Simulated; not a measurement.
# Band structure of ZrSeS

A single layer of ZrSeS with a hexagonal cell, 3.0 Å from its lowest to its highest nuclei; a = 3.741 Å in the plane. The plot shows bands calculated with the PBE functional (a plane-wave cutoff of 420 eV and 8 × 8 × 1 k-points). Zero is the top of the valence band.

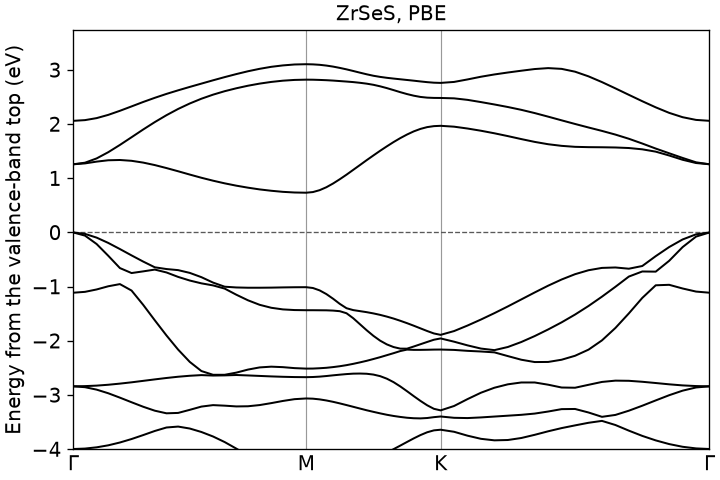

On the lines shown, the highest filled state is at Γ, the lowest empty one at M. The gap between them is 0.73 eV and indirect; the smallest vertical gap is 1.26 eV, at Γ. PBE as a rule gives too small a gap, so the measured one is probably larger. Spin–orbit coupling isn't included.

| point | highest filled (eV) | lowest empty (eV) | difference (eV) |
| --- | --- | --- | --- |
| Γ | 0.00 | 1.26 | 1.26 |
| M | −1.01 | 0.73 | 1.74 |
| K | −1.89 | 1.97 | 3.86 |

Cost of the run (SCF and bands, PBE, ZrSeS, 3 atoms, k-mesh 8×8×1, cutoff 420 eV): 7.7 s of wall time on 4 threads of Intel Xeon Platinum 8259CL at 2.50GHz (Skylake/Cascade Lake), shared host.
